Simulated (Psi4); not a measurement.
# CuF (fluorocopper) at wB97M-V/def2-TZVPP

Aim: the energy change on altering one bond length of CuF (fluorocopper) at wB97M-V/def2-TZVPP, from 2 runs. 

Program for the calculation: Psi4 1.11.

5 further runs of the same task are left out: 5 that didn't finish.

**Experimental background.**

NIST CCCBDB quotes, for the gas: dipole moment 5.77 D.

The runs below are set against these values where they give the same quantity.

### Step 1. The molecule

CuF has 2 atoms, charge 0, and is taken as a singlet. SMILES: `[F][Cu]`. Geometry: relaxed at PBE0-D4/def2-TZVP.

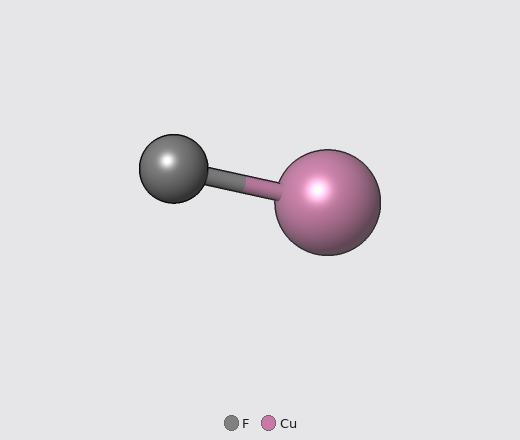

The structure, seen from a chosen angle (fluorine grey, copper pink).

### Step 2. A single-point energy at wB97M-V/def2-TZVPP

The input, job.in:

```
memory 2200 mb

molecule {
  0 1
  F      1.41920322    -0.50822294     0.71257793
  Cu    -1.41920322     0.50822294    -0.71257793
  units au
  symmetry c1
}

set {
  basis def2-TZVPP
  puream true
  e_convergence 1e-09
  d_convergence 1e-08
  scf_type pk
  dft_radial_points 99
  dft_spherical_points 590
}

energy("wb97m-v")
print_variables()
```

Command:

```
$ psi4 -i job.in -o job.out -n 1
```

job.out, cut to the lines that bear on the results:

```text
[...]
  Running in c1 symmetry.
[...]
  Nuclear repulsion =   78.265944841849048
[...]
  Multiplicity = 1
[...]
  Nalpha       = 19
  Nbeta        = 19
[...]
    Number of basis functions: 95
[...]
   @RKS iter   1: -1737.50278487910623   -3.13146e-01   4.36574e-02 ADIIS/DIIS
[...]
   @RKS iter  15: -1740.29465285597962    0.00000e+00   1.62392e-09 DIIS
[...]
    Orbital Energies [Eh]
    ---------------------
    Doubly Occupied:
       1A   -323.574034     2A    -39.084821     3A    -34.186294
       4A    -34.186294     5A    -34.184332     6A    -24.784515
       7A     -4.478986     8A     -2.945539     9A     -2.941741
      10A     -2.941741    11A     -1.175453    12A     -0.485895
      13A     -0.455739    14A     -0.455739    15A     -0.411005
      16A     -0.411005    17A     -0.380445    18A     -0.380445
      19A     -0.368254
[...]
  @RKS Final Energy: -1740.29465285597962
   => Energetics <=
    Nuclear Repulsion Energy =             78.2659448418490484
    One-Electron Energy =               -2583.6087919609826713
    Two-Electron Energy =                 826.0057176170382718
    DFT Exchange-Correlation Energy =     -61.1188660972808293
    Empirical Dispersion Energy =           0.0000000000000000
    VV10 Nonlocal Energy =                  0.1613427433966559
    Total Energy =                      -1740.2946528559796207
[...]
 Multipole Moments:
 ------------------------------------------------------------------------------------
     Multipole            Electronic (a.u.)      Nuclear  (a.u.)        Total (a.u.)
 ------------------------------------------------------------------------------------
 L = 1.  Multiply by 2.5417464519 to convert [e a0] to [Debye]
 Dipole X            :          0.0000000            0.0000000            0.0000000
 Dipole Y            :          0.0000000            0.0000000            0.0000000
 Dipole Z            :         -2.7473333            0.6273555           -2.1199779
 Magnitude           :                                                    2.1199779
[...]
```

Wall time 51 s (1 thread of Intel Xeon at 2.50GHz (Skylake/Cascade Lake), shared host); peak memory 1.1 GiB.

### Step 3. The distorted shape

The input, run.py:

```python
import psi4

psi4.set_memory('2200 MB')
psi4.set_num_threads(1)
psi4.core.set_output_file('psi4.out', False)

m = psi4.geometry("""
0 1
F      1.501988    -0.537869     0.754144
Cu    -0.751010     0.268940    -0.377080
symmetry c1
""")

options = {'basis': 'def2-TZVPP', 'puream': True, 'e_convergence': 1e-09, 'd_convergence': 1e-08, 'scf_type': 'pk', 'dft_radial_points': 99, 'dft_spherical_points': 590}
psi4.set_options(options)

result, w = psi4.energy("WB97M-V", molecule=m, return_wfn=True)
print(f'total energy {result:.8f} hartree = {result * 27.211386:.5f} eV')
```

Command:

```
$ python run.py
```

psi4.out, cut to the lines that bear on the results:

```text
[...]
  Running in c1 symmetry.
[...]
  Nuclear repulsion =   52.178034387859107
[...]
  Multiplicity = 1
[...]
  Nalpha       = 19
  Nbeta        = 19
[...]
    Number of basis functions: 95
[...]
   @RKS iter   1: -1737.51719576205960   -7.76342e-01   4.31833e-02 ADIIS/DIIS
[...]
   @RKS iter  15: -1740.21476697379990   -5.00222e-12   5.27442e-09 DIIS
[...]
    Orbital Energies [Eh]
    ---------------------
    Doubly Occupied:
       1A   -323.612844     2A    -39.115643     3A    -34.217969
       4A    -34.217969     5A    -34.216046     6A    -24.712942
       7A     -4.511468     8A     -2.977539     9A     -2.977539
      10A     -2.975034    11A     -1.081711    12A     -0.449967
      13A     -0.449967    14A     -0.447792    15A     -0.447792
      16A     -0.446962    17A     -0.345131    18A     -0.341475
      19A     -0.341475
[...]
  @RKS Final Energy: -1740.21476697379990
   => Energetics <=
    Nuclear Repulsion Energy =             52.1780343878591069
    One-Electron Energy =               -2531.1782019729835156
    Two-Electron Energy =                 799.7129608618798784
    DFT Exchange-Correlation Energy =     -61.0907298826062615
    Empirical Dispersion Energy =           0.0000000000000000
    VV10 Nonlocal Energy =                  0.1631696320510844
    Total Energy =                      -1740.2147669737998967
[...]
 Multipole Moments:
 ------------------------------------------------------------------------------------
     Multipole            Electronic (a.u.)      Nuclear  (a.u.)        Total (a.u.)
 ------------------------------------------------------------------------------------
 L = 1.  Multiply by 2.5417464519 to convert [e a0] to [Debye]
 Dipole X            :         -0.0000000           -0.0000000           -0.0000000
 Dipole Y            :         -0.0000000            0.0000000           -0.0000000
 Dipole Z            :         -4.4440772            0.9410199           -3.5030572
 Magnitude           :                                                    3.5030572
[...]
```

On the terminal:

```text
total energy -1740.21476697 hartree = -47353.65575 eV
```

Wall time 49 s (1 thread of Intel Xeon at 2.50GHz (Skylake/Cascade Lake), shared host); peak memory 1 GiB.

### Step 4. Outcome

At wB97M-V/def2-TZVPP:

| quantity | value |
| --- | --- |
| first shape: total energy | -1740.29465 Eh |
| first shape: dipole moment | 5.39 D |
| first shape: HOMO energy | -10.02 eV |
| first shape: LUMO energy | -1.26 eV |
| first shape: HOMO–LUMO gap | 8.76 eV |
| distorted shape: total energy | -1740.21477 Eh |
| distorted shape: dipole moment | 8.90 D |
| distorted shape: HOMO energy | -9.29 eV |
| distorted shape: LUMO energy | -2.44 eV |
| distorted shape: HOMO–LUMO gap | 6.85 eV |
| energy change with the F1–Cu2 bond stretched from 1.765 to 2.647 Å | 2.174 eV |

In words: With the F1–Cu2 bond stretched from 1.765 to 2.647 Å the energy rises by 2.17 eV (50 kcal/mol). The first shape isn't relaxed at this level, so the change isn't measured from a minimum. Experiment gives 5.77 D for the dipole moment (NIST CCCBDB), so the computed value is 0.38 D (7 %) too low.
